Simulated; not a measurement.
# Formation energy of Rb_Al in Al₂O₃

Rb on an Al site (Rb_Al) in Al₂O₃ (R3̄c), in a supercell of 80 atoms. The energies are PBEsol results of an electronic-structure code. Formation energies are given with chemical potentials of the pure elements. For Al that is the Al-rich limit. Other conditions shift all charge states alike, by an amount that depends on the compounds of Rb too. The solid line is the lowest formation energy, dotted lines continue each charge state, and the slope is the charge.

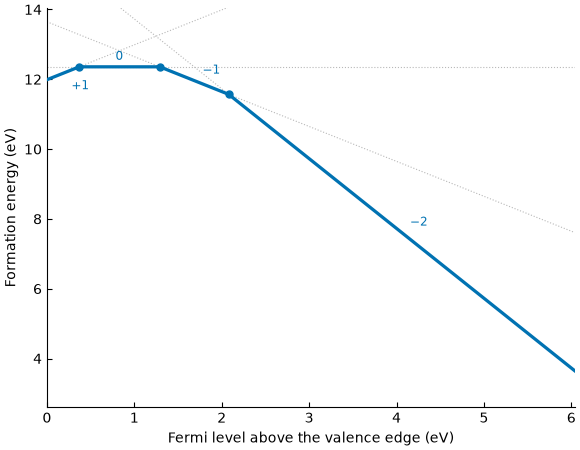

As the Fermi level rises through the gap, the lowest state goes +1 → 0 → −1 → −2. The transition levels are ε(+1/0) = 0.37 eV, ε(0/−1) = 1.29 eV and ε(−1/−2) = 2.08 eV, counted from the valence edge.

| charge state | formation energy at the valence edge (eV) | at the conduction edge (eV) |
| --- | --- | --- |
| +1 | 11.99 | 18.02 |
| 0 | 12.36 | 12.36 |
| −1 | 13.65 | 7.61 |
| −2 | 15.73 | 3.65 |

Charge states from +1 to −2 were run. Charged states carry corrections for the periodic images and the potential's zero, of up to 0.55 eV. The gap of 6.04 eV is that of PBEsol, which is as a rule too small; with a hybrid functional levels can move by an eV or more too. Rb is taken from the pure element. If one of its compounds is more stable under these conditions, the defect costs more, by the same amount in every charge state.

Values given without a source come from calculations.

Wall times in the study that this comes from, which may hold more runs than are used here, all on 4 threads of Arm Neoverse V2, shared host:

| run | level | formula | atoms | charge | k-mesh | cutoff | runs | wall time |
| --- | --- | --- | --- | --- | --- | --- | --- | --- |
| relaxation of atoms | PBEsol | RbAl31O48 | 80 | -2 | 1×1×1 | 420 eV | 1 | 47 s |
| relaxation of atoms | PBEsol, spin-polarised | RbAl31O48 | 80 | -1 | 1×1×1 | 420 eV | 1 | 3.8 min |
| relaxation of atoms | PBEsol | RbAl31O48 | 80 | 0 | 1×1×1 | 420 eV | 1 | 1.8 min |
| relaxation of atoms | PBEsol, spin-polarised | RbAl31O48 | 80 | 0 | 1×1×1 | 420 eV | 1 | 2.2 min |
| relaxation of atoms | PBEsol, spin-polarised | RbAl31O48 | 80 | +1 | 1×1×1 | 420 eV | 2 | 1.8 to 3.9 min each |
| relaxation of atoms and bands | PBEsol | Al2O3 | 10 | 0 | 2×2×2 | 420 eV | 1 | 2.1 s |
| SCF, from a saved state | PBEsol | RbAl31O48 | 80 | -2 | 2×2×2 | 420 eV | 1 | 25 s |
| SCF, from a saved state | PBEsol | RbAl31O48 | 80 | 0 | 2×2×2 | 420 eV | 5 | 22 to 57 s each |
| SCF and fields at the nuclei, from a saved state | PBEsol, spin-polarised | RbAl31O48 | 80 | -1 | 2×2×2 | 420 eV | 1 | 2.2 min |
| SCF and fields at the nuclei, from a saved state | PBEsol, spin-polarised | RbAl31O48 | 80 | 0 | 2×2×2 | 420 eV | 1 | 2.2 min |
| SCF and fields at the nuclei, from a saved state | PBEsol, spin-polarised | RbAl31O48 | 80 | +1 | 2×2×2 | 420 eV | 2 | 2 to 2.5 min each |
| SCF and bands | PBEsol | Al2O3 | 10 | 0 | 4×4×4 | 420 eV | 1 | 2.2 s |
| place-levels (post-processing) | PBEsol | RbAl31O48 | 80 | 0 | – | – | 1 | 0.52 s |

Each time is that of one step. Some steps read the files of earlier runs, which need not all be listed here.
